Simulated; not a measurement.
# The AlP/InP superlattice along [001]: levels across the interface

Wanted: how the levels line up in the AlP/InP superlattice along [001]. Spin–orbit coupling is left out of the bands throughout.

Program: an electronic-structure code. Level of theory: DFT, LDA, plane-wave PAW, scalar-relativistic; PAW set soft_1. Results are calculated unless marked as measured.

## 1. Set-up

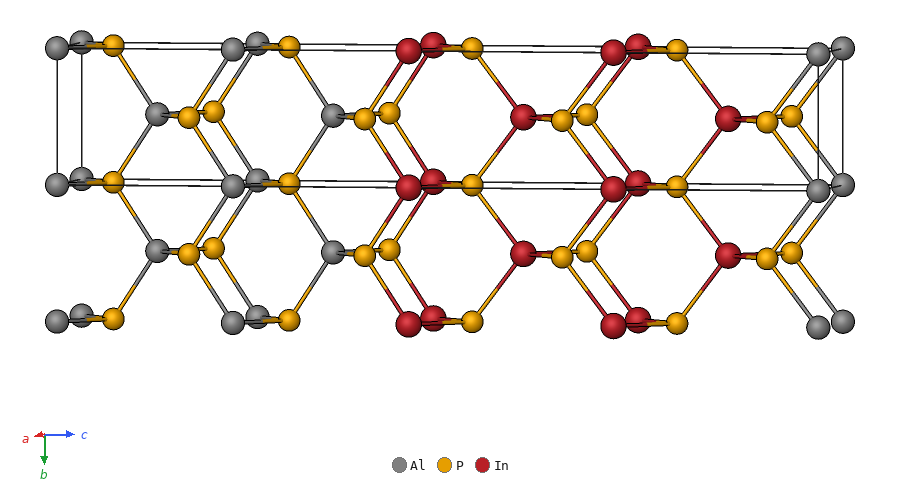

Start, viewed from the side, with the c axis across the page; aluminium grey, phosphorus orange, indium red. 1×2×1 cells are drawn. Some periodic images of atoms are drawn too.

The cell holds 16 atoms: 4 Al, 8 P and 4 In. Its edges and angles: a = 3.999 Å, b = 3.999 Å, c = 22.624 Å, α = 90.0°, β = 90.0°, γ = 90.0°. It derives from AlP and InP. How the cell was made: superlattice; lower half AlP; upper half InP; 8 atomic planes a side; in-plane lattice 5.656 Å as the cubic edge; in-plane lattice (Å): 5.656. The structure's axis is c.

Structure file:

```cif
data_structure
_symmetry_space_group_name_H-M 'P 1'
_symmetry_Int_Tables_number 1
_cell_length_a 3.9994
_cell_length_b 3.9994
_cell_length_c 22.6240
_cell_angle_alpha 90.000
_cell_angle_beta 90.000
_cell_angle_gamma 90.000
_cell_volume 361.87
loop_
_atom_site_label
_atom_site_type_symbol
_atom_site_fract_x
_atom_site_fract_y
_atom_site_fract_z
_atom_site_occupancy
Al1 Al 0.00000 0.00000 0.00000 1
P2 P 0.50000 0.00000 0.05774 1
Al3 Al 0.50000 0.50000 0.11549 1
P4 P 0.00000 0.50000 0.17323 1
Al5 Al 0.00000 0.00000 0.23097 1
P6 P 0.50000 0.00000 0.28871 1
Al7 Al 0.50000 0.50000 0.34646 1
P8 P 0.00000 0.50000 0.40420 1
In9 In 0.00000 0.00000 0.46194 1
P10 P 0.50000 0.00000 0.52920 1
In11 In 0.50000 0.50000 0.59646 1
P12 P 0.00000 0.50000 0.66371 1
In13 In 0.00000 0.00000 0.73097 1
P14 P 0.50000 0.00000 0.79823 1
In15 In 0.50000 0.50000 0.86549 1
P16 P 0.00000 0.50000 0.93274 1
```

## 2. Relaxing the atoms

Atoms near a foreign or missing neighbour move off the ideal sites, so they are relaxed first.

The input, input.yaml:

```yaml
crystal:
  lattice:
    - [3.9993959544, 0.0, 0.0]
    - [0.0, 3.9993959544, 0.0]
    - [0.0, 0.0, 22.624]
  atoms:
    - { symbol: Al, position: [0.0, 0.0, 0.0] }
    - { symbol: P, position: [0.5, 0.0, 0.0577428837] }
    - { symbol: Al, position: [0.5, 0.5, 0.1154857673] }
    - { symbol: P, position: [0.0, 0.5, 0.173228651] }
    - { symbol: Al, position: [0.0, 0.0, 0.2309715347] }
    - { symbol: P, position: [0.5, 0.0, 0.2887144183] }
    - { symbol: Al, position: [0.5, 0.5, 0.346457302] }
    - { symbol: P, position: [0.0, 0.5, 0.4042001856] }
    - { symbol: In, position: [0.0, 0.0, 0.4619430693] }
    - { symbol: P, position: [0.5, 0.0, 0.5292001856] }
    - { symbol: In, position: [0.5, 0.5, 0.596457302] }
    - { symbol: P, position: [0.0, 0.5, 0.6637144183] }
    - { symbol: In, position: [0.0, 0.0, 0.7309715347] }
    - { symbol: P, position: [0.5, 0.0, 0.798228651] }
    - { symbol: In, position: [0.5, 0.5, 0.8654857673] }
    - { symbol: P, position: [0.0, 0.5, 0.9327428837] }
kpoints:
  mp_grid: { grid: [6, 6, 1] }
scf:
  occupations: { method: fermi_dirac, width: 0.02 }
  n_extra_bands: 16
hamiltonian:
  xc: lda
  pseudopotentials: { kind: paw, paw: { folder: soft_1 }, xc_functional: pbe }
output:
  forces: true
relax:
  f_tol: 0.03
  max_steps: 40
  cell: { fix: [a, b, angles] }
```

Run with:

```console
$ dft run input.yaml --threads 4 --pin off --max-ram 11264MiB --backend cpu --events-out ev --progress --plain --runs-dir out
```

Numbers of over 12 decimals in the logs are rounded to 6 here.

Log:

```text
scf.n_extra_bands = 16 over 52 filled bands (N_el = 104.0): the run solves 68 bands
Engine: dft, x86_64-unknown-linux-gnu
Pseudopotentials: kind: paw
Pseudopotential: Al, paw, valence charge 3, recommended cutoff 420 eV (normal), soft_1/Al.paw
Pseudopotential: P, paw, valence charge 5, recommended cutoff 420 eV (normal), soft_1/P.paw
Pseudopotential: In, paw, valence charge 13, recommended cutoff 420 eV (normal), soft_1/In.paw
Functional definition: SPW92
  exchange = slater_x
  correlation = pw_c
Crystal: 16 atoms, lattice volume = 361.875 Å³
Basis set: ecut = 420 eV, 7091 PW (Γ)
Bands: 68, of which v1, the nominal top of the filled ones, is band 52 counted from 1 (51 counted from 0)
Symmetry: 4 space group operations
Space group: Pmm2 (ITA 25), of the structure as read, at distance tolerance 7.1e-5 Å
k-points: 16 of 36
Non-local potential: Al, projectors of the file, l = 0: 2, l = 1: 2, l = 2: 1
Non-local potential: P, projectors of the file, l = 0: 2, l = 1: 2, l = 2: 1
Non-local potential: In, projectors of the file, l = 0: 2, l = 1: 2, l = 2: 2, l = 3: 1
PAW form: soft (Blöchl's): semilocal exchange-correlation on the pseudo side does not see the compensation charge
PAW frozen core: Al, regenerated for the run's functional, and the local potential with it (the file was generated under x = pbe(κ = 0.804, μ = 0.219515), c = pbe(β = 0.066725))
PAW frozen core: P, regenerated for the run's functional, and the local potential with it (the file was generated under x = pbe(κ = 0.804, μ = 0.219515), c = pbe(β = 0.066725))
PAW frozen core: In, regenerated for the run's functional, and the local potential with it (the file was generated under x = pbe(κ = 0.804, μ = 0.219515), c = pbe(β = 0.066725))
PAW one-centre angular grid: Al, 110 points (default); XC on 64 Gauss nodes
PAW one-centre angular grid: P, 110 points (default); XC on 64 Gauss nodes
PAW one-centre angular grid: In, 590 points (default); XC on 64 Gauss nodes
Initial density: superposition of atomic densities (chi_scale 0.1, normalization cell, long waves kept (reshape's long-wave potential 0.55 eV rms))
Initial wavefunctions: pseudopotential atomic-orbital guess
Functional: x = slater, c = lda
SCF iter   1: F=—  HF=-29696.526391 eV  |F-HF|=—  |Δ(HF+E_count)|=         —  Δρ=3.83e-2  dr2=8.59e0  ethr=3.10e-3  ⟨swp⟩=9.2  Hψ=5632  notcnv=0  defer=24
preconditioner: auto → Resta (q_TF=auto, 2.216 Å⁻¹)  ε∞=3.8  [insulator: Δε(μ)=1.492 eV  Ē_g=11.876 eV  σ=0.020 eV  W_gap=1.00  n_scr=58 (ndim 8)  ℏωp=19.9 eV  f_vac=0.000  D(μ)=0.00/eV (n_scr^D=0)  ε∞_Penn≈3.8]
SCF iter   2: F=—  HF=-29694.536351 eV  |F-HF|=—  |Δ(HF+E_count)|=    1.99e0  Δρ=2.09e-2  dr2=2.23e0  ethr=3.10e-3  ⟨swp⟩=2.4  Hψ=1769  notcnv=0  defer=135
SCF iter   3: F=—  HF=-29693.914716 eV  |F-HF|=—  |Δ(HF+E_count)|=   6.22e-1  Δρ=2.69e-3  dr2=3.37e-2  ethr=2.15e-3  ⟨swp⟩=3.2  Hψ=1685  notcnv=0  defer=135
SCF iter   4: F=—  HF=-29693.915377 eV  |F-HF|=—  |Δ(HF+E_count)|=   6.61e-4  Δρ=8.34e-4  dr2=3.15e-3  ethr=3.24e-5  ⟨swp⟩=3.6  Hψ=2312  notcnv=0  defer=131
SCF iter   5: F=—  HF=-29693.915359 eV  |F-HF|=—  |Δ(HF+E_count)|=   1.75e-5  Δρ=2.53e-4  dr2=2.47e-4  ethr=3.03e-6  ⟨swp⟩=2.0  Hψ=1790  notcnv=0  defer=131
SCF iter   6: F=—  HF=-29693.915433 eV  |F-HF|=—  |Δ(HF+E_count)|=   7.36e-5  Δρ=3.53e-5  dr2=6.86e-6  ethr=2.37e-7  ⟨swp⟩=2.1  Hψ=1740  notcnv=0  defer=131
SCF iter   7: F=—  HF=-29693.915538 eV  |F-HF|=—  |Δ(HF+E_count)|=   1.06e-4  Δρ=7.15e-6  dr2=7.28e-7  ethr=6.59e-9  ⟨swp⟩=2.6  Hψ=1787  notcnv=0  defer=131
SCF iter   8: F=-29693.915538 eV  HF=-29693.915538 eV  |F-HF|=2.14e-8  |Δ(HF+E_count)|=   6.15e-8  Δρ=2.36e-6  dr2=3.36e-8  ethr=9.62e-11  ⟨swp⟩=5.7  Hψ=3774  notcnv=0
SCF 1 converged in 8 iterations: F = -29693.915538 eV  dr2 = 3.36e-8
  greatest PAW one-centre occupation: 0.982 electrons in one spin orbital (limit 2), on the In atom at site 14 (counted from 0), in its partial waves of l = 2
relax step   1: F+E_penalty+E_count = -29693.91553828 eV  Δ(F+E_penalty+E_count) = +0.000e0 eV  max|allowed force component| = 1.610e0 eV/Å  Δτ_max = 0.0000 Å  P = -0.857 GPa  Ω = 361.875 Å³  fix = [a, b, alpha, beta, gamma]  reactions: a -1.155, b -0.317 GPa  (8 SCF iters, dr2 threshold 1.00e-7 eV, accepted)
Crystal: 16 atoms, lattice volume = 357.168 Å³
Basis set: ecut = 420 eV, 6987 PW (Γ)
Initial density: handed on by an earlier stage of this run
Initial wavefunctions: those handed on with the density
iter 1 solved again at ethr=3.12e-4 eV; its pass at ethr=3.10e-3 eV (dr2=3.25e-1 eV) is discarded
SCF iter   1: F=—  HF=-29694.341200 eV  |F-HF|=—  |Δ(HF+E_count)|=         —  Δρ=9.72e-3  dr2=3.39e-1  ethr=3.12e-4  ⟨swp⟩=4.1  Hψ=6456  notcnv=0  defer=3
preconditioner: auto → Resta (q_TF=auto, 2.221 Å⁻¹)  ε∞=3.9  [insulator: Δε(μ)=0.836 eV  Ē_g=11.753 eV  σ=0.020 eV  W_gap=1.00  n_scr=58 (ndim 8)  ℏωp=20.0 eV  f_vac=0.000  D(μ)=0.00/eV (n_scr^D=0)  ε∞_Penn≈3.9]
SCF iter   2: F=—  HF=-29694.282335 eV  |F-HF|=—  |Δ(HF+E_count)|=   5.89e-2  Δρ=5.12e-3  dr2=7.94e-2  ethr=3.12e-4  ⟨swp⟩=4.3  Hψ=1489  notcnv=0  defer=7
SCF iter   3: F=—  HF=-29694.265839 eV  |F-HF|=—  |Δ(HF+E_count)|=   1.65e-2  Δρ=6.98e-4  dr2=3.02e-3  ethr=7.63e-5  ⟨swp⟩=4.1  Hψ=1864  notcnv=0  defer=28
SCF iter   4: F=—  HF=-29694.265658 eV  |F-HF|=—  |Δ(HF+E_count)|=   1.81e-4  Δρ=1.41e-4  dr2=2.11e-4  ethr=2.91e-6  ⟨swp⟩=2.7  Hψ=1716  notcnv=0  defer=34
SCF iter   5: F=—  HF=-29694.265728 eV  |F-HF|=—  |Δ(HF+E_count)|=   6.99e-5  Δρ=4.84e-5  dr2=9.21e-6  ethr=2.03e-7  ⟨swp⟩=2.1  Hψ=1825  notcnv=0  defer=34
SCF iter   6: F=-29694.265728 eV  HF=-29694.265729 eV  |F-HF|=6.08e-7  |Δ(HF+E_count)|=   4.57e-7  Δρ=1.42e-5  dr2=9.30e-7  ethr=1.54e-9  ⟨swp⟩=6.3  Hψ=4265  notcnv=0
SCF 2 converged in 6 iterations: F = -29694.265728 eV  dr2 = 9.30e-7
  greatest PAW one-centre occupation: 0.982 electrons in one spin orbital (limit 2), on the In atom at site 8 (counted from 0), in its partial waves of l = 2
relax step   2: F+E_penalty+E_count = -29694.26572790 eV  Δ(F+E_penalty+E_count) = -3.502e-1 eV  max|allowed force component| = 3.371e-1 eV/Å  Δτ_max = 0.1653 Å  P = -0.154 GPa  Ω = 357.168 Å³  energy of the carried Pulay correction = +4.705e-4 eV  fix = [a, b, alpha, beta, gamma]  reactions: a -0.440, b -0.263 GPa  (6 SCF iters, dr2 threshold 1.60e-6 eV, accepted)
Crystal: 16 atoms, lattice volume = 357.765 Å³
iter 1 solved again at ethr=8.99e-6 eV; its pass at ethr=3.10e-3 eV (dr2=9.35e-3 eV) is discarded
SCF iter   1: F=—  HF=-29694.281605 eV  |F-HF|=—  |Δ(HF+E_count)|=         —  Δρ=1.82e-3  dr2=1.06e-2  ethr=8.99e-6  ⟨swp⟩=5.7  Hψ=5359  notcnv=0  defer=4
[...]
greatest PAW one-centre occupation: 0.982 electrons in one spin orbital (limit 2), on the In atom at site 12 (counted from 0), in its partial waves of l = 2
relax step   3: F+E_penalty+E_count = -29694.27933706 eV  Δ(F+E_penalty+E_count) = -1.361e-2 eV  max|allowed force component| = 3.306e-2 eV/Å  Δτ_max = 0.0464 Å  P = -0.297 GPa  Ω = 357.765 Å³  energy of the carried Pulay correction = +4.105e-4 eV  fix = [a, b, alpha, beta, gamma]  reactions: a -0.481, b -0.459 GPa  (6 SCF iters, dr2 threshold 1.60e-6 eV, accepted)
[...]
relax step   4: F+E_penalty+E_count = -29694.27945045 eV  Δ(F+E_penalty+E_count) = -1.134e-4 eV  max|allowed force component| = 1.683e-3 eV/Å  Δτ_max = 0.0027 Å  P = -0.330 GPa  Ω = 357.916 Å³  energy of the carried Pulay correction = +3.954e-4 eV  fix = [a, b, alpha, beta, gamma]  reactions: a -0.497, b -0.496 GPa  (6 SCF iters, dr2 threshold 6.83e-8 eV, accepted)
Initial wavefunctions: pseudopotential atomic-orbital guess (no wavefunctions were taken with the density)
iter 1 solved again at ethr=1.17e-6 eV; its pass at ethr=3.10e-3 eV (dr2=1.22e-3 eV) is discarded
SCF iter   1: F=—  HF=-29694.278955 eV  |F-HF|=—  |Δ(HF+E_count)|=         —  Δρ=1.01e-5  dr2=5.72e-8  ethr=1.17e-6  ⟨swp⟩=4.7  Hψ=9120  notcnv=0
eigensolver tolerance schedule: the retry pair's looser diagonalisation over-reported the residual by 21319.08 of it (diagonalisation noise at an unbounded share of the residual, at the tolerance the schedule requests for it); recorded, not acted on — ethr = c·dr2/N_el stays at c = 1.0e-1
preconditioner: auto → Resta (q_TF=auto, 2.220 Å⁻¹)  ε∞=3.9  [insulator: Δε(μ)=0.966 eV  Ē_g=11.777 eV  σ=0.020 eV  W_gap=1.00  n_scr=58 (ndim 8)  ℏωp=20.0 eV  f_vac=0.000  D(μ)=0.00/eV (n_scr^D=0)  ε∞_Penn≈3.9]
SCF iter   2: F=—  HF=-29694.279067 eV  |F-HF|=—  |Δ(HF+E_count)|=   1.12e-4  Δρ=4.97e-6  dr2=1.55e-8  ethr=5.50e-11  ⟨swp⟩=4.3  Hψ=2976  notcnv=0
SCF iter   3: F=—  HF=-29694.279067 eV  |F-HF|=—  |Δ(HF+E_count)|=   1.37e-8  Δρ=1.36e-6  dr2=1.23e-9  ethr=1.49e-11  ⟨swp⟩=2.1  Hψ=1358  notcnv=0
iter 4 did not close the SCF: its close was put off for the readings that it lacked (scf_convergence_deferred on its scf_iter line)
SCF iter   4: F=-29694.279067 eV  HF=-29694.279067 eV  |F-HF|=2.55e-11  |Δ(HF+E_count)|=  8.80e-10  Δρ=1.03e-7  dr2=2.24e-11  ethr=1.18e-12  ⟨swp⟩=2.5  Hψ=1766  notcnv=0
iter 5 did not close the SCF: its close was put off for the readings that it lacked (scf_convergence_deferred on its scf_iter line)
SCF iter   5: F=-29694.279067 eV  HF=-29694.279067 eV  |F-HF|=1.09e-11  |Δ(HF+E_count)|=  2.18e-11  Δρ=2.94e-8  dr2=3.01e-12  ethr=1.00e-12  ⟨swp⟩=1.1  Hψ=1090  notcnv=0
iter 6 did not close the SCF: its close was put off for the readings that it lacked (scf_convergence_deferred on its scf_iter line)
SCF iter   6: F=-29694.279067 eV  HF=-29694.279067 eV  |F-HF|=7.28e-12  |Δ(HF+E_count)|=    0.00e0  Δρ=3.84e-9  dr2=8.03e-14  ethr=1.00e-12  ⟨swp⟩=1.1  Hψ=1098  notcnv=0
iter 7 did not close the SCF: its close was put off for the readings that it lacked (scf_convergence_deferred on its scf_iter line)
SCF iter   7: F=-29694.279067 eV  HF=-29694.279067 eV  |F-HF|=7.28e-12  |Δ(HF+E_count)|=  7.28e-12  Δρ=1.42e-9  dr2=1.03e-14  ethr=1.00e-12  ⟨swp⟩=1.2  Hψ=1105  notcnv=0
SCF iter   8: F=-29694.279067 eV  HF=-29694.279067 eV  |F-HF|=0.00e0  |Δ(HF+E_count)|=  7.28e-12  Δρ=6.13e-10  dr2=1.47e-15  ethr=1.00e-12  ⟨swp⟩=2.1  Hψ=2653  notcnv=0
SCF 5 converged in 8 iterations: F = -29694.279067 eV  dr2 = 1.47e-15
relax step   5: F+E_penalty+E_count = -29694.27906680 eV  Δ(F+E_penalty+E_count) = +3.836e-4 eV  max|allowed force component| = 1.677e-3 eV/Å  Δτ_max = 0.0000 Å  P = -0.331 GPa  Ω = 357.916 Å³  fix = [a, b, alpha, beta, gamma]  reactions: a -0.497, b -0.496 GPa  stress off target by 6.24e-4 GPa on what of the cell is left free  SCF on the basis re-selected at this cell (its energy is not comparable with the rows above)  (8 SCF iters)
basis re-selected at this cell: Δ(F+E_penalty+E_count) = +3.836e-4 eV, ΔP = -0.001 GPa vs the last step (what re-selecting the basis moved, of the pressure what is left beyond the Pulay correction that the steps carried, after the strain that the cell walked since its last selection, with what the two solves' SCF thresholds leave and, on support functions, any second-order correction that the steps lacked; it is no measure of the basis error at this ecutwfc). The dense FFT grid was sized anew with the basis: this SCF ran on 27×27×150 points, the steps before it on 27×27×160, so part of this shift can come from that change (see relax.cell in the input reference). [rest of the remark cut]
SCF converged after 8 iterations
Free energy (F): -29694.279067 eV
Harris-Foulkes:  -29694.279067 eV  (|F-HF|=0.00e0)
Internal energy: -29694.279067 eV  (E = F + TS)
E sigma→0 (E₀):  -29694.279067 eV
Fermi energy:    6.778213 eV
--- Per-component energies (eV) ---
  E_band       = -215.749297
  E_kinetic    = 1526.477904
  E_local      = -11425.473443  (includes V_loc(G=0)·N_el)
  E_nonlocal   = 1633.353976
  E_hartree    = 5111.177537
  E_xc         = -1296.375733
  E_vxc        = -971.977954  (∫ρ·V_xc dr)
  E_paw        = -22295.365772  (= ΣΔE_a)
  E_vpaw       = -1200.485164  (= ΣTr[D̂ρ^β])
  E_aug_tail   = 0.000311  (compensation charges beyond the density's cutoff)
  E_ewald      = -2950.373665
  E_core_change = 2.299818  (= ΣΔE_core)
  E_smearing   = -0.000000  (= −TS)
  E_closure    = 0.000000  (closes the sum)
  Σ components = -29694.279067   (vs F -29694.279067, Δ=0.00e0)
--- Forces (eV/Å), atoms counted from 1 ---
  atom   1  Al     0.00000000     0.00000000    -0.00021900
  atom   2  P      0.00000000     0.00000000    -0.00032472
  atom   3  Al     0.00000000     0.00000000     0.00086946
  atom   4  P      0.00000000     0.00000000    -0.00028128
  atom   5  Al     0.00000000     0.00000000    -0.00010862
  atom   6  P      0.00000000     0.00000000     0.00058105
  atom   7  Al     0.00000000     0.00000000     0.00005796
  atom   8  P      0.00000000     0.00000000     0.00023763
  atom   9  In     0.00000000     0.00000000    -0.00059198
  atom  10  P      0.00000000     0.00000000     0.00114799
  atom  11  In     0.00000000     0.00000000    -0.00081419
  atom  12  P      0.00000000     0.00000000    -0.00009761
  atom  13  In     0.00000000     0.00000000     0.00090327
  atom  14  P      0.00000000     0.00000000    -0.00167674
  atom  15  In     0.00000000     0.00000000     0.00091300
  atom  16  P      0.00000000     0.00000000    -0.00059968
  max |Σ_I F_I| component: 3.48e-6 eV/Å
--- Stress (GPa, compression-positive) ---
       -0.497276       0.000000       0.000000
        0.000000      -0.496443       0.000000
        0.000000       0.000000       0.000624
  P = ⅓ Tr σ = -0.3310 GPa (-3.310 kbar)
--- Relaxed structure (4 steps of the walk, 4 accepted, 1 SCFs on fresh bases) ---
  F+E_penalty+E_count = -29694.27906680 eV   max|allowed force component| = 1.677e-3 eV/Å   (the final SCF, on the basis selected at the relaxed cell)
  cell:  # Å, volume = 357.9159 Å³
    - [3.9993959544, 0.0, 0.0]
    - [0.0, 3.9993959544, 0.0]
    - [0.0, 0.0, 22.376500]
  atoms:
    - { symbol: Al, position: [0.0, 0.0, -0.00535332] }
    - { symbol: P, position: [0.5, 0.0, 0.052569] }
    - { symbol: Al, position: [0.5, 0.5, 0.110519] }
    - { symbol: P, position: [0.0, 0.5, 0.168468] }
    - { symbol: Al, position: [0.0, 0.0, 0.226415] }
    - { symbol: P, position: [0.5, 0.0, 0.284368] }
    - { symbol: Al, position: [0.5, 0.5, 0.342294] }
    - { symbol: P, position: [0.0, 0.5, 0.399252] }
    - { symbol: In, position: [0.0, 0.0, 0.467069] }
    - { symbol: P, position: [0.5, 0.0, 0.534172] }
    - { symbol: In, position: [0.5, 0.5, 0.601321] }
    - { symbol: P, position: [0.0, 0.5, 0.668475] }
    - { symbol: In, position: [0.0, 0.0, 0.735628] }
    - { symbol: P, position: [0.5, 0.0, 0.802777] }
    - { symbol: In, position: [0.5, 0.5, 0.869877] }
    - { symbol: P, position: [0.0, 0.5, 0.937693] }
```

The job ended after 29 s (4 threads of AMD EPYC 7R13 (Zen 3), shared host; peak memory 1 GiB).

(Part 1 of 4 ends here.)

[Logs are printed without paths, hosts, clocks, repeated set-up lines and the standing remarks that a program may print on its own settings, such as how far it seeks lower states.]

[Hosts, paths, dates, database ids (printed as entryN), source tags and the programs' standing remarks are cut or masked in the printed files.]

[Maps of the electrostatic potential energy from the program leave out the sawtooth potential of an applied field or a dipole correction, so their vacuum need not be flat; work functions include it.]
